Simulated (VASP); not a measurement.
## Lattice of GeRh across functionals and dispersion corrections

Which functional gives the lattice of GeRh as experiment finds it, and is a dearer one worth its cost? The levels: LDA, PBEsol, r2SCAN, r2SCAN + rVV10, AM05, rev-vdW-DF2 and optB86b-vdW. The start is a cell from a database of measured crystal structures.

Main program and level: VASP 6.6.1; LDA; plane waves and PAW (Ge_d, Rh_pv), in the first sound run; inputs show where later runs differ.

**Measured values to reproduce.**

For RhGe, orthorhombic MnP-type (crystal grown from Bi flux), “Strong Electron-Phonon Coupling Superconductivity Induced by a Low-lying Phonon in IrGe” (2018, arxiv:1803.07238) gives, by single crystal X-ray diffraction: lattice constant a (a, Pnma setting) 5.704 ± 0.002 Å [measurement temperature not stated; flux-grown crystal]; lattice constant b (b, Pnma setting) 3.215 ± 0.001 Å [measurement temperature not stated; flux-grown crystal]; lattice constant c (c, Pnma setting) 6.504 ± 0.002 Å [measurement temperature not stated; flux-grown crystal].

Report form: the programs' logs are mostly left out.

## (1) Set-up

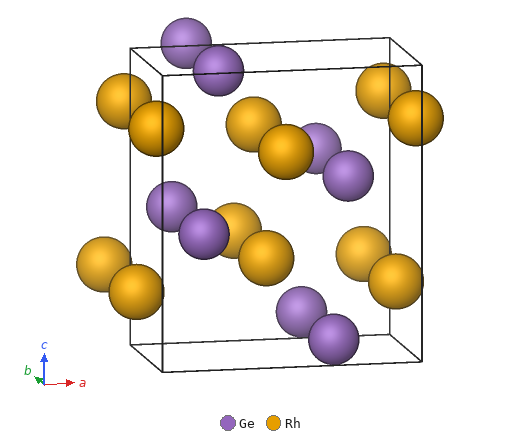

The starting structure, seen slightly off an axis (germanium purple, rhodium orange). 1×2×1 cells are drawn. Some periodic images of atoms are drawn too.

## (2) Relaxation with LDA

The start need not lie at this functional's minimum. ISIF = 3 frees volume, shape and positions, and EDIFFG sets the threshold on forces and stress at which the search stops. LDA, the lowest rung, knows the local density alone.

Input file INCAR:

```
SYSTEM = GeRh
PREC = Accurate
ENCUT = 520
EDIFF = 1E-06
NELM = 100
ISMEAR = -1
SIGMA = 0.05
LREAL = .FALSE.
ALGO = Normal
GGA = CA
NBANDS = 71
LASPH = .TRUE.
LORBIT = 11
LWAVE = .FALSE.
LCHARG = .FALSE.
KPAR = 8
IBRION = 2
NSW = 60
ISIF = 3
EDIFFG = -0.01
```

Input file POSCAR:

```
GeRh
1.0
    5.7000000000      0.0000000000      0.0000000000
    0.0000000000      3.2500000000      0.0000000000
    0.0000000000      0.0000000000      6.4800000000
Ge Rh
4 4
Direct
    0.8090000000      0.7500000000      0.5640000000
    0.1910000000      0.2500000000      0.4360000000
    0.6910000000      0.2500000000      0.0640000000
    0.3090000000      0.7500000000      0.9360000000
    0.9930000000      0.7500000000      0.2020000000
    0.0070000000      0.2500000000      0.7980000000
    0.5070000000      0.2500000000      0.7020000000
    0.4930000000      0.7500000000      0.2980000000
```

Input file KPOINTS:

```
Automatic mesh
0
Gamma
4 6 3
0 0 0
```

Potentials, in the order of the species: Ge_d and Rh_pv (PBE family, release 64).

Command:

```console
> mpirun -np 8 vasp_std
```

It took 4.2 min on 8 MPI ranks of AMD EPYC 9R45, shared host; peak memory 2.5 GiB; 32 min of CPU time.

The k-mesh is coarse for a metal. The PAW data sets were made with PBE, though LDA sets exist; this is a small mismatch. The run keeps the 8 symmetry operations of its start, so it cannot find a distortion of lower symmetry.

Relaxation path (22 of 26):

| step | energy less that of the first step (eV) | largest force (eV/Å) | pressure (GPa) | volume (Å³) |
| --- | --- | --- | --- | --- |
| 1 | 0.0000 | 0.1350 | -6.03 | 120.04 |
| 2 | 0.1529 | 0.1961 | 13.08 | 110.48 |
| 3 | -0.0783 | 0.0981 | 0.17 | 116.39 |
| 5 | -0.0846 | 0.0494 | 0.16 | 116.47 |
| 6 | -0.0859 | 0.1270 | 0.12 | 116.58 |
| 7 | -0.0900 | 0.1312 | -0.19 | 116.83 |
| 8 | -0.0980 | 0.1666 | -1.01 | 117.59 |
| 9 | -0.0998 | 0.1632 | -0.85 | 117.53 |
| 11 | -0.1057 | 0.1755 | 0.67 | 117.02 |
| 12 | -0.1061 | 0.1582 | 0.31 | 117.12 |
| 13 | -0.1080 | 0.1422 | 0.29 | 117.18 |
| 14 | -0.1122 | 0.0970 | 0.09 | 117.36 |
| 15 | -0.1119 | 0.0666 | -0.42 | 117.71 |
| 16 | -0.1135 | 0.0619 | -0.20 | 117.52 |
| 18 | -0.1146 | 0.0409 | 0.34 | 117.17 |
| 19 | -0.1152 | 0.0243 | 0.15 | 117.33 |
| 20 | -0.1152 | 0.0214 | -0.01 | 117.39 |
| 21 | -0.1152 | 0.0216 | -0.07 | 117.40 |
| 22 | -0.1152 | 0.0214 | -0.03 | 117.40 |
| 24 | -0.1155 | 0.0132 | -0.04 | 117.38 |
| 25 | -0.1155 | 0.0117 | -0.01 | 117.38 |
| 26 | -0.1155 | 0.0057 | 0.07 | 117.36 |

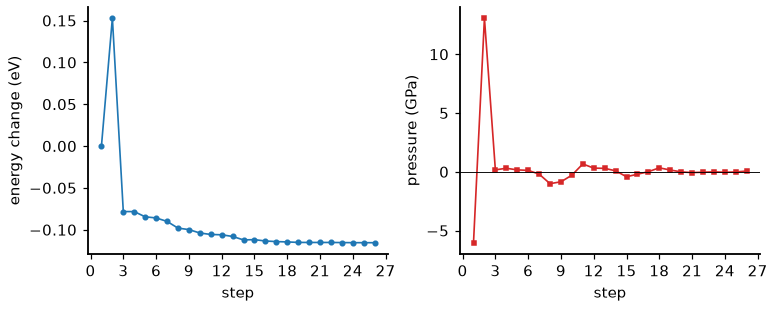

Energy and pressure along the relaxation.

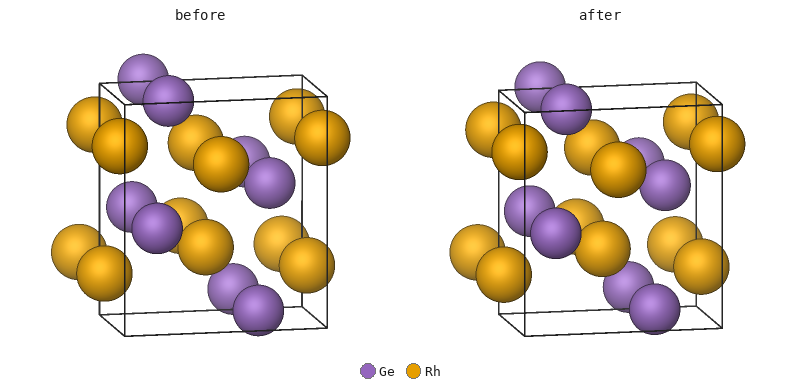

Before and after, at one scale.

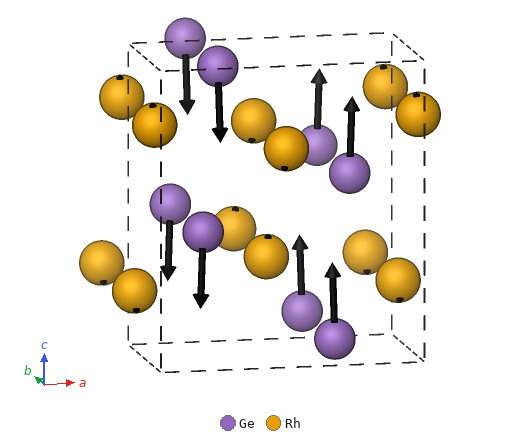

Displacements in the relaxation, exaggerated, measured against the changing cell; the longest in the cell stands for 0.05 Å. 1×2×1 cells are drawn. Some periodic images of atoms are drawn too.

| conventional cell, symmetrised | before | after | change |
| --- | --- | --- | --- |
| a (Å) | 5.700 | 5.562 | -2.4 % |
| b (Å) | 3.250 | 3.370 | +3.7 % |
| c (Å) | 6.480 | 6.262 | -3.4 % |
| volume (Å³/atom) | 15.01 | 14.67 | -2.2 % |

The atoms that moved most (Å, as changes of fractional coordinates times the final cell):

| atom | dx | dy | dz | length |
| --- | --- | --- | --- | --- |
| Ge4 | 0.002 | 0.000 | -0.047 | 0.047 |
| Ge1 | 0.002 | 0.000 | 0.047 | 0.047 |
| Ge3 | -0.002 | 0.000 | 0.047 | 0.047 |
| Ge2 | -0.002 | 0.000 | -0.047 | 0.047 |

The relaxed structure:

```
Ge Rh
1.0
     5.56162    0.00000    0.00000
     0.00000    3.36966    0.00000
     0.00000    0.00000    6.26216
Ge Rh
4 4
Direct
  0.80929 0.75000 0.57144
  0.19071 0.25000 0.42856
  0.69071 0.25000 0.07144
  0.30929 0.75000 0.92856
  0.99306 0.75000 0.20141
  0.00694 0.25000 0.79859
  0.50694 0.25000 0.70141
  0.49306 0.75000 0.29859
```

Numbers from this step:

```
electrons                       : 116
bands                           : 71
irreducible k-points            : 24
symmetry operations             : 8
free energy (TOTEN)             : -60.4722 eV
energy at zero smearing         : -60.4551 eV
Fermi energy                    : 9.419 eV
pressure                        : 0.06597 GPa
metallic                        : yes
SCF cycles over all ionic steps : 181
```

It ends with a largest force of 0.006 eV/Å and a pressure of 0.07 GPa. The volume lies -2.2 % from that of the database's start, which holds the thermal and zero-point expansion of its experiment. The conventional cell has a = 5.562, b = 3.370 and c = 6.262 Å.

## (3) Relaxation with PBEsol

This step: PBEsol; plane waves and PAW (Ge_d, Rh_pv) (VASP 6.6.1).

PBEsol restores the gradient expansion of exchange and is tuned for the cells of solids.

INCAR: that of step 2 with these lines changed.

```diff
@@ -9,3 +9,3 @@
 ALGO = Normal
-GGA = CA
+GGA = PS
 NBANDS = 71
```

POSCAR is that of step 2.

KPOINTS is that of step 2.

Command:

```console
> mpirun -np 8 vasp_std
```

Wall time 5.3 min (8 MPI ranks); peak memory 2.7 GiB; 41 min of CPU time.

The PAW data sets were made with PBE, which is usual practice but a small mismatch for other functionals.

Relaxation path (22 of 30):

| step | energy less that of the first step (eV) | largest force (eV/Å) | pressure (GPa) | volume (Å³) |
| --- | --- | --- | --- | --- |
| 1 | 0.0000 | 0.1364 | -2.30 | 120.04 |
| 2 | 0.0123 | 0.0885 | 4.35 | 116.33 |
| 4 | -0.0207 | 0.0444 | 0.11 | 118.69 |
| 5 | -0.0212 | 0.0763 | 0.07 | 118.78 |
| 7 | -0.0242 | 0.0838 | -0.57 | 119.31 |
| 8 | -0.0247 | 0.0861 | -0.50 | 119.29 |
| 9 | -0.0259 | 0.0931 | -0.30 | 119.21 |
| 11 | -0.0263 | 0.1948 | 1.06 | 118.76 |
| 12 | -0.0280 | 0.1388 | 0.36 | 118.98 |
| 13 | -0.0299 | 0.1325 | 0.35 | 119.04 |
| 15 | -0.0323 | 0.1470 | 0.23 | 119.53 |
| 16 | -0.0349 | 0.1280 | 0.33 | 119.33 |
| 18 | -0.0380 | 0.0699 | -0.86 | 120.04 |
| 19 | -0.0392 | 0.0578 | -0.73 | 119.94 |
| 20 | -0.0407 | 0.0377 | -0.28 | 119.67 |
| 22 | -0.0412 | 0.0241 | 0.16 | 119.40 |
| 23 | -0.0413 | 0.0218 | 0.12 | 119.44 |
| 24 | -0.0414 | 0.0196 | 0.01 | 119.53 |
| 26 | -0.0415 | 0.0164 | -0.14 | 119.55 |
| 27 | -0.0415 | 0.0150 | -0.11 | 119.56 |
| 29 | -0.0415 | 0.0106 | -0.13 | 119.57 |
| 30 | -0.0415 | 0.0087 | -0.05 | 119.56 |

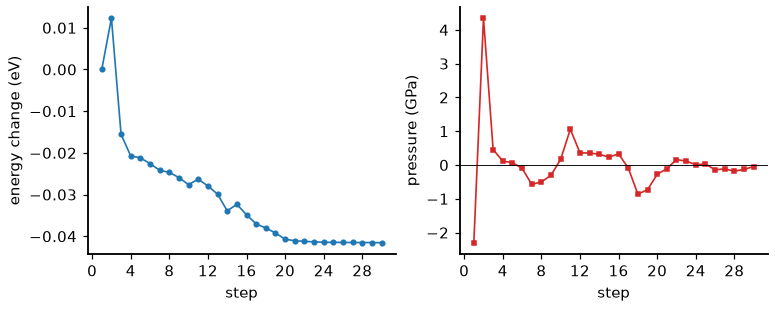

Energy and pressure along the relaxation.

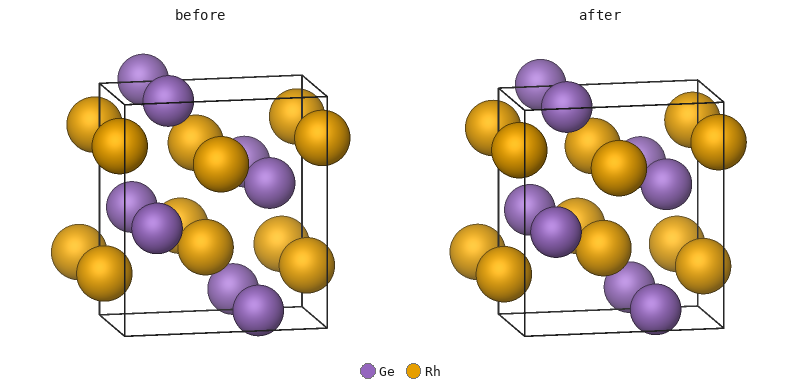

Before and after, at one scale.

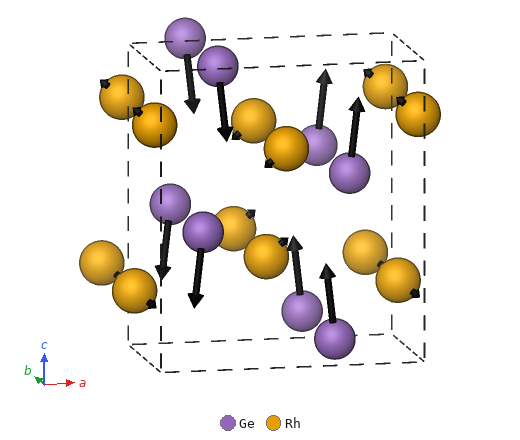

Displacements in the relaxation, exaggerated, measured against the changing cell; the longest in the cell stands for 0.04 Å. 1×2×1 cells are drawn. Some periodic images of atoms are drawn too.

| conventional cell, symmetrised | before | after | change |
| --- | --- | --- | --- |
| a (Å) | 5.700 | 5.608 | -1.6 % |
| b (Å) | 3.250 | 3.371 | +3.7 % |
| c (Å) | 6.480 | 6.324 | -2.4 % |
| volume (Å³/atom) | 15.01 | 14.94 | -0.4 % |

The atoms that moved most (Å, as changes of fractional coordinates times the final cell):

| atom | dx | dy | dz | length |
| --- | --- | --- | --- | --- |
| Ge2 | -0.005 | 0.000 | -0.039 | 0.039 |
| Ge1 | 0.005 | 0.000 | 0.039 | 0.039 |
| Ge4 | 0.005 | 0.000 | -0.039 | 0.039 |
| Ge3 | -0.005 | 0.000 | 0.039 | 0.039 |
| Rh8 | 0.005 | 0.000 | 0.004 | 0.007 |
| Rh5 | 0.005 | 0.000 | -0.004 | 0.007 |
| Rh6 | -0.005 | 0.000 | 0.004 | 0.007 |
| Rh7 | -0.005 | 0.000 | -0.004 | 0.007 |

The relaxed structure:

```xyz
8
Lattice="5.6079 0.0000 0.0000 0.0000 3.3712 0.0000 0.0000 0.0000 6.3240" Properties=species:S:1:pos:R:3 pbc="T T T"
Ge    4.5414    2.5284    3.6057
Ge    1.0665    0.8428    2.7183
Ge    3.8705    0.8428    0.4437
Ge    1.7375    2.5284    5.8803
Rh    5.5741    2.5284    1.2730
Rh    0.0339    0.8428    5.0510
Rh    2.8378    0.8428    4.4350
Rh    2.7701    2.5284    1.8890
```

Numbers from this step:

| Property | Result |
| --- | --- |
| free energy (TOTEN) | -56.9684 eV |
| energy at zero smearing | -56.9505 eV |
| Fermi energy | 9.302 eV |
| pressure | -0.04601 GPa |
| SCF cycles over all ionic steps | 212 |

It ends at 14.94 Å³/atom, -0.4 % from the start, with -0.05 GPa left. The conventional cell has a = 5.608, b = 3.371 and c = 6.324 Å.

## (4) Relaxation with r2SCAN

This step: r2SCAN; plane waves and PAW (Ge_d, Rh_pv) (VASP 6.6.1).

r2SCAN adds the kinetic-energy density, costs more than a GGA and is run with LASPH.

INCAR: that of step 3 with these lines changed.

```diff
@@ -9,5 +9,5 @@
 ALGO = Normal
-GGA = PS
+METAGGA = R2SCAN
+LASPH = .TRUE.
 NBANDS = 71
-LASPH = .TRUE.
 LORBIT = 11
```

POSCAR is that of step 3.

KPOINTS is that of step 3.

Command:

```console
> mpirun -np 8 vasp_std
```

Elapsed: 12 min, on 8 MPI ranks; peak memory 2.8 GiB.

Step by step:

| step | energy less that of the first step (eV) | largest force (eV/Å) | pressure (GPa) | volume (Å³) |
| --- | --- | --- | --- | --- |
| 1 | 0.0000 | 0.1650 | 0.41 | 120.04 |
| 2 | -0.0188 | 0.0996 | -0.31 | 120.71 |
| 3 | -0.0222 | 0.1620 | -0.78 | 121.16 |
| 4 | -0.0271 | 0.2260 | 1.37 | 120.12 |
| 5 | -0.0280 | 0.2084 | 0.77 | 120.41 |
| 6 | -0.0370 | 0.1860 | 0.67 | 120.65 |
| 7 | -0.0480 | 0.1904 | 0.46 | 121.36 |
| 8 | -0.0531 | 0.0840 | -1.07 | 122.35 |
| 9 | -0.0534 | 0.1001 | -0.84 | 122.19 |
| 10 | -0.0577 | 0.0446 | 0.37 | 121.37 |
| 11 | -0.0579 | 0.0500 | 0.16 | 121.51 |
| 12 | -0.0585 | 0.0295 | -0.13 | 121.65 |
| 13 | -0.0585 | 0.0303 | -0.18 | 121.68 |
| 14 | -0.0589 | 0.0282 | 0.07 | 121.48 |
| 15 | -0.0589 | 0.0279 | 0.16 | 121.45 |
| 16 | -0.0590 | 0.0112 | -0.11 | 121.56 |
| 17 | -0.0591 | 0.0162 | 0.03 | 121.52 |
| 18 | -0.0591 | 0.0136 | -0.11 | 121.54 |
| 19 | -0.0591 | 0.0162 | -0.10 | 121.53 |
| 20 | -0.0591 | 0.0102 | 0.13 | 121.41 |
| 21 | -0.0591 | 0.0092 | 0.05 | 121.47 |

| conventional cell, symmetrised | before | after | change |
| --- | --- | --- | --- |
| a (Å) | 5.700 | 5.622 | -1.4 % |
| b (Å) | 3.250 | 3.407 | +4.8 % |
| c (Å) | 6.480 | 6.342 | -2.1 % |
| volume (Å³/atom) | 15.01 | 15.18 | +1.2 % |

The atoms that moved most (Å, as changes of fractional coordinates times the final cell):

| atom | dx | dy | dz | length |
| --- | --- | --- | --- | --- |
| Ge4 | 0.001 | 0.000 | -0.044 | 0.044 |
| Ge1 | 0.001 | 0.000 | 0.044 | 0.044 |
| Ge3 | -0.001 | 0.000 | 0.044 | 0.044 |
| Ge2 | -0.001 | 0.000 | -0.044 | 0.044 |
| Rh6 | -0.011 | 0.000 | -0.008 | 0.013 |
| Rh7 | -0.011 | 0.000 | 0.008 | 0.013 |
| Rh8 | 0.011 | 0.000 | -0.008 | 0.013 |
| Rh5 | 0.011 | 0.000 | 0.008 | 0.013 |

The relaxed structure:

```
Ge Rh
1.0
     5.62182    0.00000    0.00000
     0.00000    3.40710    0.00000
     0.00000    0.00000    6.34179
Ge Rh
4 4
Cartesian
  4.5492 2.5553 3.6203
  1.0726 0.8518 2.7215
  3.8835 0.8518 0.4494
  1.7383 2.5553 5.8924
  5.5934 2.5553 1.2889
  0.0284 0.8518 5.0529
  2.8394 0.8518 4.4598
  2.7825 2.5553 1.8820
```

It ends at 15.18 Å³/atom, +1.2 % from the start, with 0.05 GPa left. The conventional cell has a = 5.622, b = 3.407 and c = 6.342 Å.

## (5) Relaxation with r2SCAN + rVV10

This step: r2SCAN with rVV10; plane waves and PAW (Ge_d, Rh_pv) (VASP 6.6.1).

LUSE_VDW switches on a nonlocal correlation term for dispersion.

INCAR: that of step 4 with these lines changed.

```diff
@@ -10,2 +10,6 @@
 METAGGA = R2SCAN
+LUSE_VDW = .TRUE.
+IVDW_NL = 2
+BPARAM = 11.95
+CPARAM = 0.0093
 LASPH = .TRUE.
```

POSCAR is that of step 4.

KPOINTS is that of step 4.

Command:

```console
> mpirun -np 8 vasp_std
```

Elapsed: 23 min, on 8 MPI ranks; peak memory 4.1 GiB; 3 h of CPU time.

Relaxation path:

| step | energy less that of the first step (eV) | largest force (eV/Å) | pressure (GPa) | volume (Å³) |
| --- | --- | --- | --- | --- |
| 1 | 0.0000 | 0.1613 | -1.34 | 120.04 |
| 2 | -0.0060 | 0.0671 | 2.70 | 117.86 |
| 3 | -0.0125 | 0.1001 | 0.99 | 118.76 |
| 4 | -0.0215 | 0.1044 | 0.23 | 119.38 |
| 5 | -0.0217 | 0.1348 | 0.07 | 119.51 |
| 6 | -0.0251 | 0.1161 | -0.17 | 119.73 |
| 7 | -0.0309 | 0.1146 | -0.86 | 120.41 |
| 8 | -0.0325 | 0.1135 | -0.72 | 120.36 |
| 9 | -0.0364 | 0.1093 | -0.27 | 120.18 |
| 10 | -0.0389 | 0.1540 | 0.67 | 119.83 |
| 11 | -0.0390 | 0.1433 | 0.47 | 119.90 |
| 12 | -0.0411 | 0.1252 | 0.35 | 120.01 |
| 13 | -0.0442 | 0.0843 | 0.03 | 120.33 |
| 14 | -0.0442 | 0.0806 | -0.02 | 120.38 |
| 15 | -0.0450 | 0.0706 | -0.03 | 120.35 |
| 16 | -0.0464 | 0.0406 | -0.06 | 120.27 |
| 17 | -0.0466 | 0.0260 | -0.01 | 120.23 |
| 18 | -0.0468 | 0.0169 | 0.03 | 120.21 |
| 19 | -0.0469 | 0.0157 | 0.06 | 120.19 |
| 20 | -0.0469 | 0.0055 | -0.08 | 120.27 |
| 21 | -0.0470 | 0.0066 | -0.08 | 120.27 |
| 22 | -0.0470 | 0.0093 | 0.02 | 120.20 |

| conventional cell, symmetrised | before | after | change |
| --- | --- | --- | --- |
| a (Å) | 5.700 | 5.614 | -1.5 % |
| b (Å) | 3.250 | 3.378 | +3.9 % |
| c (Å) | 6.480 | 6.337 | -2.2 % |
| volume (Å³/atom) | 15.01 | 15.03 | +0.1 % |

The atoms that moved most (Å, as changes of fractional coordinates times the final cell):

| atom | dx | dy | dz | length |
| --- | --- | --- | --- | --- |
| Ge4 | 0.005 | 0.000 | -0.037 | 0.037 |
| Ge1 | 0.005 | 0.000 | 0.037 | 0.037 |
| Ge2 | -0.005 | 0.000 | -0.037 | 0.037 |
| Ge3 | -0.005 | 0.000 | 0.037 | 0.037 |
| Rh6 | -0.010 | 0.000 | -0.004 | 0.011 |
| Rh8 | 0.010 | 0.000 | -0.004 | 0.011 |
| Rh7 | -0.010 | 0.000 | 0.004 | 0.011 |
| Rh5 | 0.010 | 0.000 | 0.004 | 0.011 |

Final coordinates:

```cif
data_structure
_symmetry_space_group_name_H-M 'P 1'
_symmetry_Int_Tables_number 1
_cell_length_a 5.6143
_cell_length_b 3.3784
_cell_length_c 6.3374
_cell_angle_alpha 90.000
_cell_angle_beta 90.000
_cell_angle_gamma 90.000
_cell_volume 120.20
loop_
_atom_site_label
_atom_site_type_symbol
_atom_site_fract_x
_atom_site_fract_y
_atom_site_fract_z
_atom_site_occupancy
Ge1 Ge 0.80992 0.75000 0.56979 1
Ge2 Ge 0.19008 0.25000 0.43021 1
Ge3 Ge 0.69008 0.25000 0.06979 1
Ge4 Ge 0.30992 0.75000 0.93021 1
Rh5 Rh 0.99478 0.75000 0.20262 1
Rh6 Rh 0.00522 0.25000 0.79738 1
Rh7 Rh 0.50522 0.25000 0.70262 1
Rh8 Rh 0.49478 0.75000 0.29738 1
```

It ends at 15.03 Å³/atom, +0.1 % from the start, with 0.02 GPa left. The conventional cell has a = 5.614, b = 3.378 and c = 6.337 Å. Against plain r2SCAN, the dispersion term moves a by -0.1 %, b by -0.8 % and c by -0.1 %.

[end of part 1 of 2]

[Lines on the potential files, build, host, timing and source positions are cut from VASP's logs without a mark.]

[Logs are printed without paths, hosts, clocks, repeated set-up lines and the standing remarks that a program may print on its own settings, such as how far it seeks lower states.]

[Hosts, paths, dates, database ids (printed as entryN), source tags and the programs' standing remarks are cut or masked in the printed files.]

[A measured line is paired with the nearest computed mode of its activity, which favours agreement.]

[In band tables of VASP the shares of atoms and orbitals are scaled to a sum of 1 inside the atoms' spheres.]
